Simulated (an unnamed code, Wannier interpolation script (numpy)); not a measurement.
# ZrIr: Hall response under strain, part 2 of 2

How sensitive is the Hall response of ZrIr to the lattice?

unnamed code; PBE, plane waves, spinors with spin–orbit coupling; Wannier interpolation.

So far, spin Hall conductivity: step 4 (interpolation on dense meshes) 307; step 7 (sums over the zone) 909.

## 8. SCF on spinors, the unnamed code

Level of this step: PBE plane-wave DFT on spinors with spin-orbit coupling, PAW potentials (unnamed code).

The cell is changed (volume strain -0.030, counted from the unstrained cell), and the chain is run anew.

The cell differs from the one that the last finished run ended in (a 3.201 → 3.104 Å, b 3.201 → 3.104 Å, c 3.517 → 3.626 Å).

Contents of input.yaml:

```yaml
crystal:
  lattice:
    - [3.104426, 0.0, 0.0]
    - [0.0, 3.104426, 0.0]
    - [0.0, 0.0, 3.62606478]
  atoms:
    - { symbol: Zr, position: [0.5, 0.5, 0.5] }
    - { symbol: Ir, position: [0.0, 0.0, 0.0] }
kpoints:
  mp_grid: { grid: [7, 7, 6] }
  band_path:
    path:
      - [0.0, 0.0, 0.0]
      - [0.0, 0.5, 0.0]
      - [0.5, 0.5, 0.0]
      - [0.0, 0.0, 0.0]
      - [0.0, 0.0, 0.5]
      - [0.0, 0.5, 0.5]
    npoints: 15
scf:
  occupations: { method: fermi_dirac, width: 0.05 }
  n_extra_bands: 25
  max_iter: 120
hamiltonian:
  xc: pbe
magnetization:
  noncollinear: true
  spin_orbit: true
output:
  write_bands: true
  eigenvalues: true
checkpoint:
  write: ck
```

Started as:

```sh
$ dft run input.yaml --threads 4 --pin off --max-ram 9216MiB --backend cpu --events-out ev --progress --plain --runs-dir out
```

Numbers of over 12 decimals in the logs are rounded to 6 here.

Output:

```text
[...]
Crystal: 2 atoms, lattice volume = 34.946 Å³
Basis set: ecut = 420 eV, 685 PW (Γ)
Bands: 54, of which v1, the nominal top of the filled ones, is band 29 counted from 1 (28 counted from 0)
Symmetry: 16 space group operations + 16 with time reversal
[...]
k-points: 40 of 294
Projection manifold: j_resolved (fully-relativistic pseudo-atomic orbitals)
[...]
k-point 0: bands = [... 25 lower, 17.4483, 18.4321, 18.4321, 20.3929, 20.3929, 22.0501, 22.0501, 24.5766, ... 21 higher]
  k-point 1: bands = [... 25 lower, 17.5452, 18.5149, 18.5149, 19.9098, 19.9098, 21.6008, 21.6008, 23.3584, ... 21 higher]
  k-point 2: bands = [... 25 lower, 17.7929, 18.6633, 18.6633, 18.9552, 18.9552, 19.9296, 19.9296, 21.9673, ... 21 higher]
  k-point 39: bands = [... 25 lower, 17.5667, 17.6930, 17.6930, 18.8351, 18.8351, 20.1589, 20.1589, 23.8833, ... 21 higher]
[key lines of the parts left out:]
SCF converged after 8 iterations
Magnetization: |M| = 0.0000 μB,  M = (+0.0000, +0.0000, +0.0000) μB
Free energy (F): -16153.424951 eV
Fermi energy:    19.927098 eV
```

Wall time 4.4 s (4 threads of AMD EPYC 9R14 (Zen 4), shared host); peak memory 0.61 GiB; 17 s of CPU time.

Numbers from this step:

```
Fermi energy : 19.93 eV
```

The run, held to time reversal, converged; its Fermi energy lies at 19.93 eV on this program's zero.

## 9. Overlaps and projections

The Wannier step is made anew for this run.

Trial orbitals: Zr 5s, Zr 5p, Zr 4d, Ir 6s, Ir 6p and Ir 5d (36 spinor functions). The windows are counted from the Fermi energy of the run before: outer to 37.0 eV above it, frozen to 3.0 eV.

input.yaml, the sections that differ from step 8:

```yaml
kpoints:
  mp_grid: { grid: [7, 7, 6] }
checkpoint:
  read: ck
output:
  wannier:
    kmesh: [5, 5, 4]
    projections:
      - { species: Zr, l: s, shell: 5 }
      - { species: Zr, l: p, shell: 5 }
      - { species: Zr, l: d, shell: 4 }
      - { species: Ir, l: s, shell: 6 }
      - { species: Ir, l: p, shell: 6 }
      - { species: Ir, l: d, shell: 5 }
    seedname: w
    disentanglement: { window: [11.57, 56.87], frozen_window: [11.57, 22.93] }
# crystal, scf, hamiltonian, magnetization: as in step 8
```

Output:

```text
[...]
Crystal: 2 atoms, lattice volume = 34.946 Å³
Basis set: ecut = 420 eV, 685 PW (Γ)
Bands: 54, of which v1, the nominal top of the filled ones, is band 29 counted from 1 (28 counted from 0)
Symmetry: 16 space group operations + 16 with time reversal
[...]
k-points: 40 of 294
Projection manifold: j_resolved (fully-relativistic pseudo-atomic orbitals)
[...]
k-point 0: bands = [... 25 lower, 17.4483, 18.4321, 18.4321, 20.3929, 20.3929, 22.0501, 22.0501, 24.5765, ... 21 higher]
  k-point 1: bands = [... 25 lower, 17.5452, 18.5149, 18.5149, 19.9098, 19.9098, 21.6008, 21.6008, 23.3584, ... 21 higher]
  k-point 2: bands = [... 25 lower, 17.7929, 18.6633, 18.6633, 18.9552, 18.9552, 19.9296, 19.9296, 21.9673, ... 21 higher]
  k-point 39: bands = [... 25 lower, 17.5667, 17.6930, 17.6930, 18.8351, 18.8351, 20.1589, 20.1589, 23.8833, ... 21 higher]
[key lines of the parts left out:]
SCF converged after 3 iterations
Magnetization: |M| = 0.0000 μB,  M = (+0.0000, +0.0000, +0.0000) μB
Free energy (F): -16153.424951 eV
Fermi energy:    19.927095 eV
```

The job ended after 15 s (4 threads; peak memory 0.97 GiB; 49 s of CPU time).

The run wrote the overlaps, projections and energies for the next step.

## 10. Berry-phase sums

The script again builds its own model from the overlaps and sums it.

Contents of berry.in:

```
seed = w
model = projections
fermi_energy = 19.92710
temperature = 100
threads = 4
electrons = 13
meshes = 20 20 16  45 45 36  70 70 56
reduce_mesh = true
outer_window = 11.57 56.37
frozen_window = 11.57 22.93
subspace_iterations = 15
spread_steps = 150
start = atomic
broadening = 0.1
bands_file = bands.tsv
path = 0 0 0  0 0.5 0  0.5 0.5 0  0 0 0  0 0 0.5  0 0.5 0.5
check_window = 1.5
```

Started as:

```sh
$ python berry.py berry.in
```

Output:

```text
Wannier interpolation of Berry-phase quantities

 bands 88, functions 36, k-points 100 (5 5 4), neighbours 6
 states in the outer window: 62 to 70; frozen: 16 to 22
 subspace: Omega_I = 35.4098 A^2 after 15 iterations; least singular value of the projections 5.42e-02; spread descent 150 steps; share on the trial orbitals 0.9866
 total spread 43.0541 A^2
   n      centre (A)                     spread (A^2)
   1    1.5285    2.3941    1.8131     1.4352
   2    2.3841    1.4800    1.8130     1.4348
   3    1.5524    1.5521    0.8654     1.3307
   4    1.5525    1.5528    2.7612     1.3302
   5    2.3960    1.5758    1.8132     1.4353
   6    0.7071    1.5466    1.8130     1.4300
[...]
sums are averaged over 32 operations of the point group (16 with time reversal)
 Fermi level of the model for 13 electrons at 100 K: 19.9530 eV (+26 meV from the typed one)

 bands on the path within 1.5 eV of the Fermi level: miss against the run's own, r.m.s. 40.1 meV, largest 265 meV (705 levels)
 model ready after 18 s

 anomalous Hall conductivity at the Fermi level (S/cm)
   mesh            T = 0: yz          zx          xy    |  T: yz          zx          xy       seconds   points summed
   20   20   16          0.0         0.0         0.0  |         0.0         0.0         0.0       3.6      6400
   45   45   36          0.0         0.0         0.0  |         0.0         0.0         0.0       3.9      7500
   70   70   56          0.0         0.0         0.0  |         0.0         0.0         0.0      14.5     28800
 mesh 20 20 16: spin Hall z:xy x:yz y:zx     265.7     276.7     279.7; orbital    3682.5    3816.9    3530.2; Nernst   0.000   0.000   0.000
 mesh 45 45 36: spin Hall z:xy x:yz y:zx     262.0     233.9     269.5; orbital    3548.8    3683.9    3496.6; Nernst   0.000   0.000   0.000
 mesh 70 70 56: spin Hall z:xy x:yz y:zx     273.1     243.4     281.2; orbital    3596.6    3717.7    3536.6; Nernst   0.000   0.000   0.000
 largest part removed by the averaging on the shifted mesh 20 20 16 (noise of model and mesh): ahc 8, shc 119, ohc 303

 at the Fermi level, T = 100 K: states below 12.999, density of states 2.032 /eV a cell
[...]
plasma energies xx yy zz (eV):    5.729    5.729    7.065
[...]
spin Hall conductivity ((hbar/e) S/cm); rows current, columns field
   x         0.0        0.0        0.0
             0.0        0.0      243.4
             0.0     -281.2        0.0
   y         0.0        0.0     -243.4
             0.0        0.0        0.0
           281.2        0.0        0.0
   z         0.0      273.1        0.0
          -273.1        0.0        0.0
             0.0        0.0        0.0
 orbital (atom-centred) Hall conductivity ((hbar/e) S/cm); rows current, columns field
   x         0.0        0.0        0.0
             0.0        0.0     3717.7
             0.0    -3536.6        0.0
   y         0.0        0.0    -3717.7
             0.0        0.0        0.0
          3536.6        0.0        0.0
   z         0.0     3596.6        0.0
         -3596.6        0.0        0.0
             0.0        0.0        0.0
[...]
done after 40 s
```

Run time: 40 s. Hardware: 4 threads; peak memory 0.45 GiB.

Counting electrons on the dense mesh moves the Fermi energy by +26 meV from the typed one; the mesh and smearing of the self-consistent run and the miss of the model all enter. All sums of the script use the moved value.

The model follows the run's bands within 1.5 eV of the Fermi energy to 40 meV r.m.s. and 265 meV at worst, inside the 50 and 400 meV that were set as limits.

On the meshes from coarse to fine the spin Hall component z:xy at 100 K reads 266, 262 and 273 (hbar/e) S/cm. The last step changes it by about 4 %.

## 11. Side by side

```csv
run,spin Hall conductivity ((hbar/e) S/cm),"miss along the path near the Fermi energy, r.m.s. (eV)",core-minutes
unstrained,307,0.00917,4.8
axial strain -0.040,909,0.0420,3.5
volume strain -0.030,273,0.0401,4.0
```

The runs together, line y:zx. The spin Hall conductivity, y:zx by shift of the Fermi energy, zero at the neutral filling; values in (hbar/e) S/cm:

```csv
shift of the Fermi energy (eV),unstrained,axial strain -0.040,volume strain -0.030
-1.4,1224,793,1173
-1.2,877,1186,777
-1.0,560,768,526
-0.8,430,527,414
-0.6,372,469,359
-0.4,341,549,330
-0.2,305,735,284
0.0,270,693,281
0.2,84,445,131
0.4,141,192,8
0.6,205,211,53
0.8,230,337,161
1.0,213,453,195
1.2,102,447,48.7
1.4,288,230,256
```

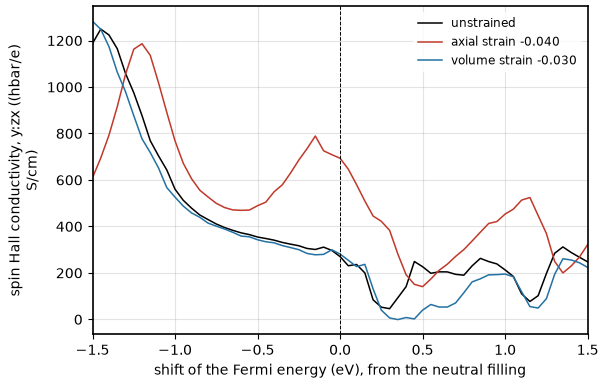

Spin Hall conductivity, y:zx, plotted against shift of the Fermi energy.

The three components z:xy, x:yz and y:zx, in (ħ/e) S/cm:

```csv
run,z:xy,x:yz,y:zx
unstrained,307,251,270
axial strain -0.040,909,594,694
volume strain -0.030,273,243,281
```

## 12. Summary of results

| Quantity | Value |
| --- | --- |
| spin Hall conductivity z:xy, unstrained | 307 (hbar/e) S/cm |
| spin Hall conductivity z:xy, axial strain -0.040 | 909 (hbar/e) S/cm |
| spin Hall conductivity z:xy, volume strain -0.030 | 273 (hbar/e) S/cm |

What this shows: The component that moves most, z:xy, spans 273 to 909 (ħ/e) S/cm over the 3 runs whose values stand. Atoms moved with the cell and were not relaxed. The key l_leaves_out is set in some of the runs alone, so the orbital Hall values in their logs rest on different operators. Some of the Wannier steps also ran the program's own minimisation, which adds to their cost and isn't used in the sums. Axial strain changes the main axis by the stated share at fixed volume. Only the intrinsic part is computed; wherever there are carriers, scattering adds side-jump and skew parts of either sign. The cell comes from a database of computed structures and need not be a phase that has been made.

[Logs and program files are shortened in this print: banners, set-up blocks, solver, clock and traceback lines can be left out without a mark of their own.]

[Logs are printed without paths, hosts, clocks, repeated set-up lines and the standing remarks that a program may print on its own settings, such as how far it seeks lower states.]

[Hosts, paths, dates, database ids (printed as entryN), source tags and the programs' standing remarks are cut or masked in the printed files.]

[Where a cell is said to come from a database of computed structures, the database is the Materials Project.]

[Lattice constants of own cells that a recipe calls measured were typed without a cited source.]
